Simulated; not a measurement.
# Angle-resolved view of trilayer T-SnO2

Aim: the bands that angle-resolved photoemission would see on trilayer T-SnO2, and the vacuum level.

Method: DFT, r2SCAN, plane-wave PAW, default files, scalar-relativistic, in the first sound run; inputs show where later runs differ.

## Step 1: The starting structure

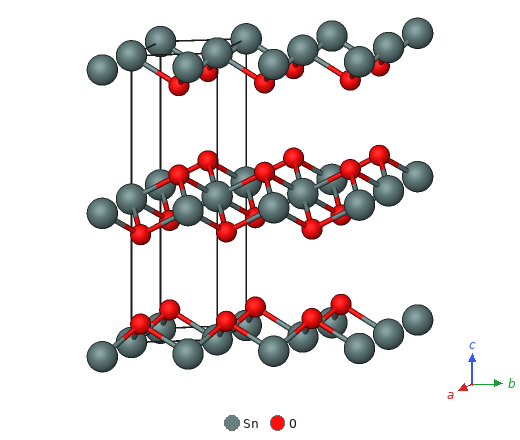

The starting structure, seen slightly off an axis (tin teal, oxygen red). 2×3×1 cells are drawn. Bonds to atoms that aren't drawn are left out. Some periodic images of atoms are drawn too.

## Step 2: The crystal that the slab is cut from

The crystal itself, as given and without relaxation, is the reference for what the surface changes.

The input, input.yaml:

```yaml
crystal:
  lattice:
    - [3.2305756168, 0.0, 0.0]
    - [-1.6152878084, 2.797760553, 0.0]
    - [0.0, 0.0, 10.790562]
  atoms:
    - { symbol: Sn, position: [0.0, 0.0, 0.0] }
    - { symbol: Sn, position: [0.0, 0.0, 0.5] }
    - { symbol: O, position: [0.3333333333, 0.6666666667, 0.905862] }
    - { symbol: O, position: [0.3333333333, 0.6666666667, 0.594138] }
    - { symbol: O, position: [0.6666666667, 0.3333333333, 0.094138] }
    - { symbol: O, position: [0.6666666667, 0.3333333333, 0.405862] }
kpoints:
  mp_grid: { grid: [12, 12, 4] }
scf:
  occupations: { method: fermi_dirac, width: 0.02 }
  n_extra_bands: 12
hamiltonian:
  xc: r2scan
  pseudopotentials: { kind: paw }
output:
  forces: true
  stress: true
  efg: { contact_densities: true }
  dos:
    projected: true
    de: 0.05
    e_range: [-30, 12]
    nscf_kmesh: { grid: [18, 18, 4] }
```

The run is started by

```bash
$ dft run input.yaml --threads 4 --pin off --max-ram 8192MiB --backend cpu --events-out ev --progress --plain --runs-dir out
```

Numbers of over 12 decimals in the logs are rounded to 6 here.

What it wrote:

```text
scf.n_extra_bands = 12 over 26 filled bands (N_el = 52.0): the run solves 38 bands
Sn: output.efg is read without spin–orbit coupling, which moves field gradients at and beside such atoms by some per cent and up to a factor of two; PAW files take it under magnetization.noncollinear and magnetization.spin_orbit
Engine: dft, aarch64-unknown-linux-gnu
Pseudopotentials: kind: paw
Pseudopotential: Sn, paw, valence charge 14, recommended cutoff 500 eV (meta_gga), Sn.paw
Pseudopotential: O, paw, valence charge 6, recommended cutoff 500 eV (meta_gga), O.paw
Functional definition: r2SCAN
  parameter k0 = 0.174
  parameter k1 = 0.065
  parameter a1 = 4.9479
  exchange = r2scan_x(k0 = k0, k1 = k1, a1 = a1)
  correlation = r2scan_c
Crystal: 6 atoms, lattice volume = 97.529 Å³
Basis set: ecut = 500 eV, 2445 PW (Γ), exchange–correlation on 96×96×320 points (64 copies of the dense FFT grid, shifted against one another)
Bands: 38, of which v1, the nominal top of the filled ones, is band 26 counted from 1 (25 counted from 0)
Symmetry: 24 space group operations
Space group: P63/mmc (ITA 194), of the structure as read, at distance tolerance 4.6e-5 Å
k-points: 57 of 576
Non-local potential: Sn, projectors of the file, l = 0: 2, l = 1: 2, l = 2: 2, l = 3: 2
Non-local potential: O, projectors of the file, l = 0: 2, l = 1: 2, l = 2: 1
PAW form: soft (Blöchl's): semilocal exchange-correlation on the pseudo side does not see the compensation charge
PAW frozen core: Sn, regenerated for the run's functional (the file was generated under x = pbe(κ = 0.804, μ = 0.219515), c = pbe(β = 0.066725))
PAW frozen core: O, regenerated for the run's functional (the file was generated under x = pbe(κ = 0.804, μ = 0.219515), c = pbe(β = 0.066725))
PAW one-centre angular grid: Sn, 590 points (default); XC on 249 of its mesh's 2787 points in the sphere
PAW one-centre angular grid: O, 302 points (default); XC on 160 Gauss nodes
Initial density: superposition of atomic densities (neutral atoms: chi_scale 0, normalization atom), corrected by the library's trained network
Initial wavefunctions: pseudopotential atomic-orbital guess
Functional: x = r2scan, c = r2scan; τ floored in thin density (d = 2e-4 eV/Å³)
SCF iter   1: F=—  HF=-14350.811993 eV  |F-HF|=—  |Δ(HF+E_count)|=         —  Δρ=9.24e-3  dr2=7.41e-2  dr2_τ=2.23e-1  ethr=1.77e-3  ⟨swp⟩=6.4  Hψ=10126  notcnv=0  defer=63
preconditioner: auto → Resta (q_TF=auto, 2.457 Å⁻¹)  ε∞=2.5  [insulator: Δε(μ)=2.690 eV  Ē_g=22.127 eV  σ=0.020 eV  W_gap=1.00  n_scr=26 (ndim 8)  ℏωp=27.1 eV  f_vac=0.255  D(μ)=0.00/eV (n_scr^D=0)  ε∞_Penn≈2.5]
SCF iter   2: F=—  HF=-14350.919092 eV  |F-HF|=—  |Δ(HF+E_count)|=   1.07e-1  Δρ=5.19e-3  dr2=1.57e-2  dr2_τ=1.44e-3  ethr=1.42e-4  ⟨swp⟩=2.9  Hψ=3936  notcnv=0  defer=410
SCF iter   3: F=—  HF=-14350.917709 eV  |F-HF|=—  |Δ(HF+E_count)|=   1.38e-3  Δρ=1.14e-3  dr2=1.33e-3  dr2_τ=1.79e-4  ethr=3.01e-5  ⟨swp⟩=2.9  Hψ=2680  notcnv=0  defer=410
SCF iter   4: F=—  HF=-14350.917600 eV  |F-HF|=—  |Δ(HF+E_count)|=   1.10e-4  Δρ=2.94e-4  dr2=6.78e-5  dr2_τ=5.74e-6  ethr=2.56e-6  ⟨swp⟩=2.0  Hψ=2682  notcnv=0  defer=410
SCF iter   5: F=—  HF=-14350.917613 eV  |F-HF|=—  |Δ(HF+E_count)|=   1.31e-5  Δρ=9.26e-5  dr2=1.25e-5  dr2_τ=6.00e-7  ethr=1.30e-7  ⟨swp⟩=2.0  Hψ=2540  notcnv=0  defer=410
SCF iter   6: F=—  HF=-14350.917613 eV  |F-HF|=—  |Δ(HF+E_count)|=   2.37e-7  Δρ=3.86e-5  dr2=1.99e-6  dr2_τ=4.64e-8  ethr=2.39e-8  ⟨swp⟩=2.9  Hψ=3125  notcnv=0  defer=410
SCF iter   7: F=-14350.917613 eV  HF=-14350.917613 eV  |F-HF|=1.64e-8  |Δ(HF+E_count)|=   1.67e-8  Δρ=4.86e-6  dr2=3.46e-8  dr2_τ=9.77e-10  ethr=1.92e-10  ⟨swp⟩=10.5  Hψ=13041  notcnv=0
SCF 1 converged in 7 iterations: F = -14350.917613 eV  dr2 = 3.46e-8
  greatest PAW one-centre occupation: 0.995 electrons in one spin orbital (limit 2), on the Sn atom at site 1 (counted from 0), in its partial waves of l = 2
NSCF: frozen V_eff on 111 k-points
SCF converged after 7 iterations
Free energy (F): -14350.917613 eV
Harris-Foulkes:  -14350.917613 eV  (|F-HF|=1.64e-8)
Internal energy: -14350.917613 eV  (E = F + TS)
E sigma→0 (E₀):  -14350.917613 eV
Fermi energy:    5.492423 eV
--- Per-component energies (eV) ---
  E_band       = -385.976624
  E_kinetic    = 1077.143202
  E_local      = -4924.290894  (includes V_loc(G=0)·N_el)
  E_nonlocal   = 129.494746
  E_hartree    = 2411.623328
  E_xc         = -1034.825771
  E_vxc        = -622.329553  (∫ρ·V_xc dr)
  E_paw        = -8980.631585  (= ΣΔE_a)
  E_vpaw       = -909.540660  (= ΣTr[D̂ρ^β])
  E_aug_tail   = 0.003896  (compensation charges beyond the density's cutoff)
  E_vtau       = 40.289691  (kinetic-family band-sum trace: ∫τ·v_τ [+ j·A + Jᵃ·Aᵃ] dr)
  E_ewald      = -3030.777412
  E_core_change = 1.342876  (= ΣΔE_core)
  E_smearing   = -0.000000  (= −TS)
  E_closure    = 0.000000  (closes the sum)
  Σ components = -14350.917613   (vs F -14350.917613, Δ=0.00e0)
--- Forces (eV/Å), atoms counted from 1 ---
  atom   1  Sn    -0.00000000     0.00000000    -0.00000000
  atom   2  Sn    -0.00000000     0.00000000     0.00000000
  atom   3  O     -0.00000000     0.00000000     0.63055887
  atom   4  O     -0.00000000     0.00000000    -0.63055887
  atom   5  O      0.00000000    -0.00000000    -0.63055887
  atom   6  O      0.00000000    -0.00000000     0.63055887
  max |Σ_I F_I| component: 3.70e-17 eV/Å
--- Stress (GPa, compression-positive) ---
       -7.184912       0.000000       0.000000
        0.000000      -7.184912       0.000000
        0.000000       0.000000      -3.913136
  P = ⅓ Tr σ = -6.0943 GPa (-60.943 kbar)
--- PAW observables at the nuclei: V_zz in 10²¹ V/m², potentials from the cell's mean, atoms counted from 1 ---
  atom   1  Sn V_zz =   +12.077203   η = 0.0000   by run symmetry: allowed
            electrostatic potential = -8169.223167 V   contact ρ = 1235458.760496 e/Å³
  atom   2  Sn V_zz =   +12.077203   η = 0.0000   by run symmetry: allowed
            electrostatic potential = -8169.223167 V   contact ρ = 1235458.760496 e/Å³
  atom   3  O  V_zz =    -6.801994   η = 0.0000   by run symmetry: allowed
            electrostatic potential = -622.027273 V   contact ρ = 2153.998903 e/Å³
  atom   4  O  V_zz =    -6.801994   η = 0.0000   by run symmetry: allowed
            electrostatic potential = -622.027273 V   contact ρ = 2153.998903 e/Å³
  atom   5  O  V_zz =    -6.801994   η = 0.0000   by run symmetry: allowed
            electrostatic potential = -622.027273 V   contact ρ = 2153.998903 e/Å³
  atom   6  O  V_zz =    -6.801994   η = 0.0000   by run symmetry: allowed
            electrostatic potential = -622.027273 V   contact ρ = 2153.998903 e/Å³
--- Band table (eV; the first three rows and the last of 57) ---
  k-point 0: bands = [... 22 lower, 3.2801, 3.3038, 3.3038, 3.7642, 6.7628, 7.4863, 10.2177, 10.6521, ... 8 higher]
  k-point 1: bands = [... 22 lower, 3.2838, 3.3004, 3.3004, 3.6704, 6.8720, 7.3803, 10.2869, 10.5924, ... 8 higher]
  k-point 2: bands = [... 22 lower, 3.2923, 3.2923, 3.4548, 3.4548, 7.1277, 7.1277, 10.4442, 10.4442, ... 8 higher]
  k-point 56: bands = [... 22 lower, 3.7499, 3.7499, 3.9678, 3.9678, 10.8997, 10.8997, 14.5008, 14.5008, ... 8 higher]
```

It took 12 s on 4 threads of Arm Neoverse V2, shared host; peak memory 0.78 GiB; 46 s of CPU time.

Numbers from this step:

| Property | Result |
| --- | --- |
| free energy | -14350.9176 eV |
| Fermi energy | 5.492 eV |
| symmetry operations | 24 |
| pressure | -6.094 GPa |
| gap on the k-mesh | 2.609 eV |
| zero of energy | valence-band maximum |
| share of occupied states in no projected shell | 0.0053 of the occupied states in the window |

Maxima picked by a test of local sharpness, so broad peaks and shoulders can be missing; peaks within 0.45 eV of a curve's cut are left out. Valence peaks, by row:

```
photon energy (eV)  binding energy (eV)  height (% of the maximum within 13 eV)  main shell  its share (%)
              21.2                6.106                                   11.12        O 2p          99.53
              21.2                3.856                                   28.18        O 2p          93.08
              21.2                3.006                                   28.95        O 2p           94.6
              21.2                1.406                                   47.11        O 2p          98.21
              21.2               0.5563                                     100        O 2p          99.84
              21.2               0.1563                                    81.8        O 2p          99.88
              40.8                20.36                                   35.78       Sn 4d          96.03
              40.8                6.106                                    11.7        O 2p          94.05
              40.8                3.856                                   27.16        O 2p          95.99
              40.8                3.006                                   27.91        O 2p          97.51
              40.8                1.406                                   46.58        O 2p          98.73
              40.8               0.5563                                     100        O 2p          99.24
              40.8               0.1563                                   81.62        O 2p          99.51
              1487                20.36                                    2207       Sn 4d           98.3
              1487                16.31                                   343.3       Sn 4d          55.92
              1487                6.106                                   78.95       Sn 5s          65.57
              1487                3.906                                   81.16       Sn 5p           32.6
              1487                1.406                                   58.54        O 2p          41.53
              1487               0.5563                                     100        O 2p          52.46
              1487               0.1563                                   67.09        O 2p          63.99
              8048                20.36                                   436.4       Sn 4d          96.06
              8048                16.31                                    98.4        O 2s          52.81
              8048                6.156                                     100       Sn 5s           93.6
              8048                3.956                                   51.81       Sn 5p          46.36
              8048                1.456                                   19.84       Sn 5p          55.36
              8048               0.6063                                   15.24       Sn 4d          55.52
```

Recipe: projected DOS times atomic cross section and asymmetry factor (unpolarised light, 90° from the beam), occupied states only, Fermi edge at 20 K, a Lorentzian width of 0.05 eV growing by 0.08 eV per eV of binding energy, and a resolution of 0.1 eV. Curves are cut 10 eV under the photon energy, above any shell that the free atom's threshold puts out of reach, or at the lower edge of the window: 11.2 eV at 21.2 eV, 22.8 eV at 40.8 eV, 22.8 eV at 1486.7 eV and 22.8 eV at 8047.8 eV. Matrix elements of the solid and inelastic losses aren't modelled, nor non-dipole terms, which matter above 3 keV.

How the area divides among the shells (%):

```
shell  21.2 eV  40.8 eV  1486.7 eV  8047.8 eV
Sn 5s      0.0      0.2        1.5       11.2
Sn 5p      2.4      0.4        1.3        5.0
Sn 4d      0.0     33.2       86.8       69.7
 O 2s      0.0      5.9        9.1       13.7
 O 2p     97.6     60.3        1.3        0.3
```

(Continued in part 2 of 4.)

[Logs are printed without paths, hosts, clocks, repeated set-up lines and the standing remarks that a program may print on its own settings, such as how far it seeks lower states.]

[Hosts, paths, dates, database ids (printed as entryN), source tags and the programs' standing remarks are cut or masked in the printed files.]

[Maps of the electrostatic potential energy from the program leave out the sawtooth potential of an applied field or a dipole correction, so their vacuum need not be flat; work functions include it.]
